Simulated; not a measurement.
## Geometry relaxation of Hf₇SnO₁₆ (charge +1) (part 1 of 3)

- system: Hf₇SnO₁₆ (defect cell, 24 atoms in the cell, total charge +1)
- method: DFT, PBE, plane waves, PAW, Ueff = 4 eV on Hf d, no spin polarisation

The structure derives from a Materials Project entry. Figures and captions count atoms from 1; the log counts them from 0 in places.

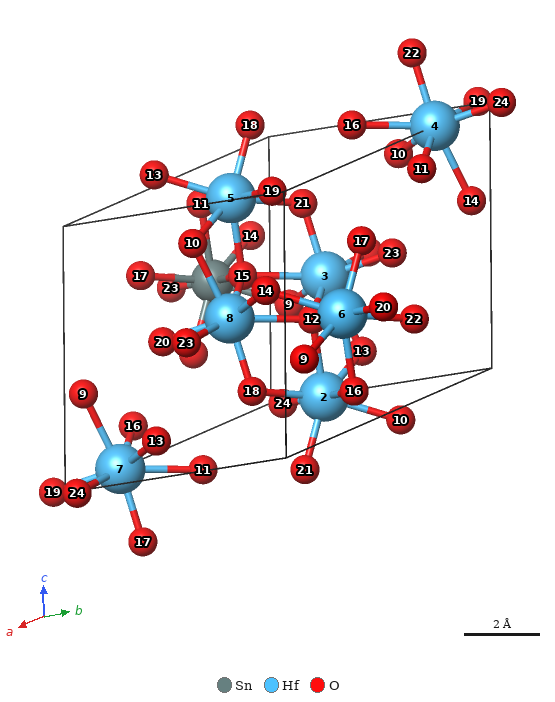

**Figure 1.** The starting structure (ball-and-stick view of the cell of the calculation, seen at an oblique angle; bonded neighbours outside the cell are drawn too; atoms are numbered from 1 in the order of the input).

**Summary**

- outcome: converged
- electrons treated: 291
- free energy: −125203.5237 eV
- Fermi energy: 12.806 eV
- gap on the k-point mesh: none (metallic)
- final volume: 283.84 Å³
- largest force (length of the vector) at the end: 0.019 eV/Å
- hardware: 8 threads of Intel Xeon (Granite Rapids), 32 GiB of memory available, shared host
- wall time: 21 s (CPU time 2.5 min)
- peak memory: 1.4 GiB

**Notes**

Settings chosen away from the usual ones: total_charge set to 1; hamiltonian.hubbard set to {"sites": [{"species": "Hf", "l": "d", "u_eff": 4.0}], "double_counting": "amf"}; scf.initial_density.chi_scale set to 0.0. Spin–orbit coupling is left out, which matters for Hf. The cell holds an odd number of electrons but the run has no spin polarisation, so it comes out as a metal. The k-point mesh is coarse for a cell of this size, so the results may not be converged.

**The input**
```yaml
crystal:
  lattice:
    - [-4.267798545, 0.0, -5.2715316583]
    - [5.1609176765, 5.2121208592, -0.0053572389]
    - [5.1609176765, -5.2121208592, -0.0053572389]
  atoms:
    - { symbol: Sn, position: [0.2916267773, 0.0122114455, 0.5551501697] }
    - { symbol: Hf, position: [0.2916267773, 0.5122114455, 0.0551501697] }
    - { symbol: Hf, position: [0.2083732227, 0.4448498303, 0.4877885545] }
    - { symbol: Hf, position: [0.2083732227, 0.9448498303, 0.9877885545] }
    - { symbol: Hf, position: [0.7083732227, 0.4877885545, 0.9448498303] }
    - { symbol: Hf, position: [0.7083732227, 0.9877885545, 0.4448498303] }
    - { symbol: Hf, position: [0.7916267773, 0.0551501697, 0.0122114455] }
    - { symbol: Hf, position: [0.7916267773, 0.5551501697, 0.5122114455] }
    - { symbol: O, position: [0.0233518822, 0.107661001, 0.3648745544] }
    - { symbol: O, position: [0.0233518822, 0.607661001, 0.8648745544] }
    - { symbol: O, position: [0.4766481178, 0.1351254456, 0.892338999] }
    - { symbol: O, position: [0.4766481178, 0.6351254456, 0.392338999] }
    - { symbol: O, position: [0.9766481178, 0.392338999, 0.1351254456] }
    - { symbol: O, position: [0.9766481178, 0.892338999, 0.6351254456] }
    - { symbol: O, position: [0.5233518822, 0.3648745544, 0.607661001] }
    - { symbol: O, position: [0.5233518822, 0.8648745544, 0.107661001] }
    - { symbol: O, position: [0.6515814774, 0.0236745154, 0.6950267364] }
    - { symbol: O, position: [0.6515814774, 0.5236745154, 0.1950267364] }
    - { symbol: O, position: [0.8484185226, 0.8049732636, 0.9763254846] }
    - { symbol: O, position: [0.8484185226, 0.3049732636, 0.4763254846] }
    - { symbol: O, position: [0.3484185226, 0.4763254846, 0.8049732636] }
    - { symbol: O, position: [0.3484185226, 0.9763254846, 0.3049732636] }
    - { symbol: O, position: [0.1515814774, 0.6950267364, 0.5236745154] }
    - { symbol: O, position: [0.1515814774, 0.1950267364, 0.0236745154] }
  host:
    lattice:
      - [5.1609176765, 0.0, -0.0053572389]
      - [0.0, 5.2121208592, 0.0]
      - [-0.8931191315, 0.0, 5.2768888972]
    atoms:
      - { symbol: Hf, position: [0.2757348378, 0.4570612758, 0.7083732227] }
      - { symbol: Hf, position: [0.7242651622, 0.9570612758, 0.7916267773] }
      - { symbol: Hf, position: [0.7242651622, 0.5429387242, 0.2916267773] }
      - { symbol: Hf, position: [0.2757348378, 0.0429387242, 0.2083732227] }
      - { symbol: O, position: [0.4491836733, 0.7427864466, 0.9766481178] }
      - { symbol: O, position: [0.5508163267, 0.2427864466, 0.5233518822] }
      - { symbol: O, position: [0.5508163267, 0.2572135534, 0.0233518822] }
      - { symbol: O, position: [0.4491836733, 0.7572135534, 0.4766481178] }
      - { symbol: O, position: [0.0671197744, 0.3286477791, 0.3484185226] }
      - { symbol: O, position: [0.9328802256, 0.8286477791, 0.1515814774] }
      - { symbol: O, position: [0.9328802256, 0.6713522209, 0.6515814774] }
      - { symbol: O, position: [0.0671197744, 0.1713522209, 0.8484185226] }
basis:
  ecutwfc: 420
  xc_grid: 2
kpoints:
  mp_grid: { grid: [2, 2, 2], shift: [0.5, 0.5, 0.5] }
hamiltonian:
  xc: pbe
  hubbard: { sites: [{ species: Hf, l: d, u_eff: 4.0 }], double_counting: amf }
scf:
  occupations: { method: gaussian, width: 0.02 }
  initial_density: { chi_scale: 0.0 }
output:
  forces: true
  eigenvalues: true
relax:
  adjacent_minimum: "off"
  f_tol: 0.03
  max_steps: 40
total_charge: 1
```

Launched with:
```bash
dft run input.yaml --threads 8 --pin off --max-ram 16384MiB --backend cpu --events-out ev --progress --plain --runs-dir out
```

**What the program printed**
```
Sn: projections on atomic orbitals take those of the free atom [Kr] 4d10 5s2 5p2, of charge +0.00 (hamiltonian.pseudopotentials.projection_atoms); the dataset's partial waves leave at most 5.0e-6 of an orbital's norm unspanned inside its sphere
Hf: projections on atomic orbitals take those of the free atom [Kr 4d10] 4f14 5s2 5p6 5d2 6s2, of charge +0.00 (hamiltonian.pseudopotentials.projection_atoms); the dataset's partial waves leave at most 4.9e-5 of an orbital's norm unspanned inside its sphere
O: projections on atomic orbitals take those of the free atom [He] 2s2 2p4, of charge +0.00 (hamiltonian.pseudopotentials.projection_atoms); the dataset's partial waves leave at most 1.9e-8 of an orbital's norm unspanned inside its sphere
Engine: dft, x86_64-unknown-linux-gnu
Pseudopotentials: kind: paw
Pseudopotential: Sn, paw, valence charge 14, recommended cutoff 420 eV (normal), Sn.paw
Pseudopotential: Hf, paw, valence charge 26, recommended cutoff 420 eV (normal), Hf.paw
Pseudopotential: O, paw, valence charge 6, recommended cutoff 420 eV (normal), O.paw
Functional definition: PBE
  parameter kappa = 0.804
  parameter beta = 0.06672455060314922
  exchange = pbe_x(kappa = kappa, mu = beta*pi^2/3)
  correlation = pbe_c(beta = beta)
Crystal: 24 atoms, lattice volume = 283.840 Å³
Basis set: ecut = 420 eV, 5549 PW (Γ), exchange–correlation on 96×100×100 points (8 copies of the dense FFT grid, shifted against one another)
Bands: 175, of which v1, the nominal top of the filled ones, is band 146 counted from 1 (145 counted from 0)
Symmetry: 1 space group operations
Space group: P1 (ITA 1), of the structure as read, at distance tolerance 6.6e-5 Å
k-points: 4 of 8 (time reversal used)
Non-local potential: Sn, projectors of the file, l = 0: 2, l = 1: 2, l = 2: 2, l = 3: 2
Non-local potential: Hf, projectors of the file, l = 0: 3, l = 1: 2, l = 2: 2, l = 3: 3
Non-local potential: O, projectors of the file, l = 0: 2, l = 1: 2, l = 2: 1
PAW form: soft (Blöchl's): semilocal exchange-correlation on the pseudo side does not see the compensation charge
PAW one-centre angular grid: Sn, 590 points (default); XC on 64 Gauss nodes
PAW one-centre angular grid: Hf, 590 points (default); XC on 64 Gauss nodes
PAW one-centre angular grid: O, 110 points (default); XC on 64 Gauss nodes
Initial density: superposition of atomic densities (chi_scale 0, normalization cell)
Initial wavefunctions: pseudopotential atomic-orbital guess
Functional: x = pbe(κ = 0.804, μ = 0.2195149727645171), c = pbe(β = 0.06672455060314922)
SCF iter   1: F=—  HF=-125230.704707 eV  |F-HF|=—  |Δ(HF+E_count)|=         —  Δρ=1.84e-1  dr2=9.83e1  ethr=3.10e-3  ⟨swp⟩=4.0  Hψ=1960  notcnv=0  defer=19
preconditioner: auto → Kerker (q_TF=auto, 2.740 Å⁻¹)  [metal: Δε(μ)=0.010 eV  Ē_g=18.371 eV  σ=0.020 eV  W_gap=0.27  n_scr=100 (ndim 8)  ℏωp=36.7 eV  f_vac=0.004  D(μ)=26.86/eV (n_scr^D=326)]
SCF iter   2: F=—  HF=-125205.094128 eV  |F-HF|=—  |Δ(HF+E_count)|=    2.56e1  Δρ=5.82e-2  dr2=8.72e0  ethr=3.10e-3  ⟨swp⟩=3.0  Hψ=1300  notcnv=0  defer=96
SCF iter   3: F=—  HF=-125203.594472 eV  |F-HF|=—  |Δ(HF+E_count)|=    1.50e0  Δρ=3.42e-2  dr2=2.73e0  ethr=3.00e-3  ⟨swp⟩=2.0  Hψ=829  notcnv=0  defer=96
SCF iter   4: F=—  HF=-125203.591963 eV  |F-HF|=—  |Δ(HF+E_count)|=   2.51e-3  Δρ=2.44e-2  dr2=1.54e0  ethr=9.39e-4  ⟨swp⟩=2.8  Hψ=1358  notcnv=0  defer=96
SCF iter   5: F=—  HF=-125203.405589 eV  |F-HF|=—  |Δ(HF+E_count)|=   1.86e-1  Δρ=7.11e-3  dr2=1.65e-1  ethr=5.28e-4  ⟨swp⟩=2.0  Hψ=1054  notcnv=0  defer=96
SCF iter   6: F=—  HF=-125203.430433 eV  |F-HF|=—  |Δ(HF+E_count)|=   2.48e-2  Δρ=6.16e-3  dr2=1.21e-1  ethr=5.66e-5  ⟨swp⟩=3.0  Hψ=1061  notcnv=0  defer=96
SCF iter   7: F=—  HF=-125203.434145 eV  |F-HF|=—  |Δ(HF+E_count)|=   3.71e-3  Δρ=4.14e-3  dr2=4.60e-2  ethr=4.16e-5  ⟨swp⟩=2.5  Hψ=985  notcnv=0  defer=96
SCF iter   8: F=—  HF=-125203.435930 eV  |F-HF|=—  |Δ(HF+E_count)|=   1.78e-3  Δρ=3.22e-3  dr2=2.88e-2  ethr=1.58e-5  ⟨swp⟩=2.0  Hψ=1018  notcnv=0  defer=96
SCF iter   9: F=—  HF=-125203.434739 eV  |F-HF|=—  |Δ(HF+E_count)|=   1.19e-3  Δρ=1.05e-3  dr2=3.46e-3  ethr=9.91e-6  ⟨swp⟩=2.0  Hψ=722  notcnv=0  defer=96
SCF iter  10: F=—  HF=-125203.435894 eV  |F-HF|=—  |Δ(HF+E_count)|=   1.16e-3  Δρ=1.56e-3  dr2=6.82e-3  ethr=1.19e-6  ⟨swp⟩=2.0  Hψ=1174  notcnv=0  defer=96
SCF iter  11: F=—  HF=-125203.435545 eV  |F-HF|=—  |Δ(HF+E_count)|=   3.48e-4  Δρ=4.44e-4  dr2=6.45e-4  ethr=1.19e-6  ⟨swp⟩=2.0  Hψ=1014  notcnv=0  defer=96
SCF iter  12: F=—  HF=-125203.435580 eV  |F-HF|=—  |Δ(HF+E_count)|=   3.47e-5  Δρ=2.52e-4  dr2=1.85e-4  ethr=2.22e-7  ⟨swp⟩=2.0  Hψ=845  notcnv=0  defer=96
SCF iter  13: F=—  HF=-125203.435583 eV  |F-HF|=—  |Δ(HF+E_count)|=   3.61e-6  Δρ=1.04e-4  dr2=4.39e-5  ethr=6.34e-8  ⟨swp⟩=2.2  Hψ=874  notcnv=0  defer=96
SCF iter  14: F=—  HF=-125203.435600 eV  |F-HF|=—  |Δ(HF+E_count)|=   1.66e-5  Δρ=8.11e-5  dr2=2.63e-5  ethr=7.73e-9  ⟨swp⟩=11.0  Hψ=3284  notcnv=0
SCF iter  15: F=-125203.435591 eV  HF=-125203.435603 eV  |F-HF|=1.18e-5  |Δ(HF+E_count)|=   2.56e-6  Δρ=7.75e-5  dr2=1.55e-5  ethr=7.73e-9  ⟨swp⟩=5.0  Hψ=2315  notcnv=0
SCF 1 converged in 15 iterations: F = -125203.435591 eV  dr2 = 1.55e-5
  greatest PAW one-centre occupation: 0.999 electrons in one spin orbital (limit 2), on the Hf atom at site 2 (counted from 0), in its partial waves of l = 0
relax step   1: F+E_penalty+E_count = -125203.43559082 eV  Δ(F+E_penalty+E_count) = +0.000e0 eV  max|allowed force component| = 6.410e-1 eV/Å  Δτ_max = 0.0000 Å  (15 SCF iters, dr2 threshold 2.25e-5 eV, accepted)
Initial density: handed on by an earlier stage of this run
Initial wavefunctions: those handed on with the density
iter 1 solved again at ethr=2.27e-5 eV; its pass at ethr=3.10e-3 eV (dr2=6.61e-2 eV) is discarded
SCF iter   1: F=—  HF=-125203.516108 eV  |F-HF|=—  |Δ(HF+E_count)|=         —  Δρ=5.54e-3  dr2=6.57e-2  ethr=2.27e-5  ⟨swp⟩=2.0  Hψ=1885  notcnv=0  defer=96
preconditioner: auto → LDOS  [metal: Δε(μ)=0.005 eV  Ē_g=18.009 eV  σ=0.020 eV  W_gap=0.13  n_scr=100 (ndim 8)  ℏωp=36.7 eV  f_vac=0.083  D(μ)=34.43/eV (n_scr^D=496)  β→1.0]
SCF iter   2: F=—  HF=-125203.504901 eV  |F-HF|=—  |Δ(HF+E_count)|=   1.12e-2  Δρ=3.68e-3  dr2=3.29e-2  ethr=2.26e-5  ⟨swp⟩=2.0  Hψ=1096  notcnv=0  defer=96
SCF iter   3: F=—  HF=-125203.503158 eV  |F-HF|=—  |Δ(HF+E_count)|=   1.74e-3  Δρ=2.88e-3  dr2=1.79e-2  ethr=1.13e-5  ⟨swp⟩=2.0  Hψ=1089  notcnv=0  defer=96
SCF iter   4: F=—  HF=-125203.502248 eV  |F-HF|=—  |Δ(HF+E_count)|=   9.10e-4  Δρ=2.18e-3  dr2=9.31e-3  ethr=6.16e-6  ⟨swp⟩=2.0  Hψ=1080  notcnv=0  defer=96
SCF iter   5: F=—  HF=-125203.501457 eV  |F-HF|=—  |Δ(HF+E_count)|=   7.91e-4  Δρ=1.77e-3  dr2=5.40e-3  ethr=3.20e-6  ⟨swp⟩=2.0  Hψ=996  notcnv=0  defer=96
SCF iter   6: F=—  HF=-125203.500616 eV  |F-HF|=—  |Δ(HF+E_count)|=   8.41e-4  Δρ=1.54e-3  dr2=3.76e-3  ethr=1.86e-6  ⟨swp⟩=2.0  Hψ=1059  notcnv=0  defer=96
SCF iter   7: F=—  HF=-125203.500413 eV  |F-HF|=—  |Δ(HF+E_count)|=   2.03e-4  Δρ=1.16e-3  dr2=1.93e-3  ethr=1.29e-6  ⟨swp⟩=2.5  Hψ=967  notcnv=0  defer=96
SCF iter   8: F=—  HF=-125203.500076 eV  |F-HF|=—  |Δ(HF+E_count)|=   3.37e-4  Δρ=8.92e-4  dr2=8.75e-4  ethr=6.63e-7  ⟨swp⟩=2.0  Hψ=826  notcnv=0  defer=96
SCF iter   9: F=—  HF=-125203.500241 eV  |F-HF|=—  |Δ(HF+E_count)|=   1.64e-4  Δρ=7.45e-4  dr2=5.93e-4  ethr=3.01e-7  ⟨swp⟩=2.0  Hψ=972  notcnv=0  defer=96
SCF iter  10: F=—  HF=-125203.500148 eV  |F-HF|=—  |Δ(HF+E_count)|=   9.30e-5  Δρ=6.34e-4  dr2=3.90e-4  ethr=2.04e-7  ⟨swp⟩=2.0  Hψ=972  notcnv=0  defer=96
SCF iter  11: F=—  HF=-125203.500195 eV  |F-HF|=—  |Δ(HF+E_count)|=   4.77e-5  Δρ=4.57e-4  dr2=1.78e-4  ethr=1.34e-7  ⟨swp⟩=2.0  Hψ=879  notcnv=0  defer=96
SCF iter  12: F=—  HF=-125203.500269 eV  |F-HF|=—  |Δ(HF+E_count)|=   7.31e-5  Δρ=3.43e-4  dr2=9.62e-5  ethr=6.11e-8  ⟨swp⟩=2.0  Hψ=1064  notcnv=0  defer=96
SCF iter  13: F=—  HF=-125203.500324 eV  |F-HF|=—  |Δ(HF+E_count)|=   5.58e-5  Δρ=2.50e-4  dr2=5.44e-5  ethr=3.31e-8  ⟨swp⟩=2.0  Hψ=1064  notcnv=0  defer=96
SCF iter  14: F=—  HF=-125203.500347 eV  |F-HF|=—  |Δ(HF+E_count)|=   2.26e-5  Δρ=1.82e-4  dr2=3.08e-5  ethr=1.87e-8  ⟨swp⟩=2.0  Hψ=1160  notcnv=0  defer=96
SCF iter  15: F=—  HF=-125203.500349 eV  |F-HF|=—  |Δ(HF+E_count)|=   2.05e-6  Δρ=1.39e-4  dr2=1.85e-5  ethr=8.83e-9  ⟨swp⟩=10.2  Hψ=2923  notcnv=0
SCF iter  16: F=-125203.500353 eV  HF=-125203.500355 eV  |F-HF|=2.09e-6  |Δ(HF+E_count)|=   5.61e-6  Δρ=9.92e-5  dr2=1.06e-5  ethr=6.36e-9  ⟨swp⟩=5.0  Hψ=2424  notcnv=0
SCF 2 converged in 16 iterations: F = -125203.500353 eV  dr2 = 1.06e-5
[... from here on the iterations of each SCF are left out, up to the last one ...]
relax step   2: F+E_penalty+E_count = -125203.50035255 eV  Δ(F+E_penalty+E_count) = -6.476e-2 eV  max|allowed force component| = 2.887e-1 eV/Å  Δτ_max = 0.0312 Å  (16 SCF iters, dr2 threshold 2.57e-5 eV, accepted)
preconditioner: auto → LDOS  [metal: Δε(μ)=0.004 eV  Ē_g=18.007 eV  σ=0.020 eV  W_gap=0.11  n_scr=100 (ndim 8)  ℏωp=36.7 eV  f_vac=0.083  D(μ)=34.28/eV (n_scr^D=492)  β→1.0]
SCF 3 converged in 16 iterations: F = -125203.514295 eV  dr2 = 4.28e-6
relax step   3: F+E_penalty+E_count = -125203.51429526 eV  Δ(F+E_penalty+E_count) = -1.394e-2 eV  max|allowed force component| = 1.425e-1 eV/Å  Δτ_max = 0.0221 Å  (16 SCF iters, dr2 threshold 5.21e-6 eV, accepted)
preconditioner: auto → LDOS  [metal: Δε(μ)=0.010 eV  Ē_g=18.011 eV  σ=0.020 eV  W_gap=0.27  n_scr=100 (ndim 8)  ℏωp=36.7 eV  f_vac=0.083  D(μ)=30.46/eV (n_scr^D=410)  β→1.0]
SCF 4 converged in 18 iterations: F = -125203.522292 eV  dr2 = 3.96e-6
relax step   4: F+E_penalty+E_count = -125203.52229242 eV  Δ(F+E_penalty+E_count) = -7.997e-3 eV  max|allowed force component| = 5.069e-2 eV/Å  Δτ_max = 0.0379 Å  (18 SCF iters, dr2 threshold 4.12e-6 eV, accepted)
```
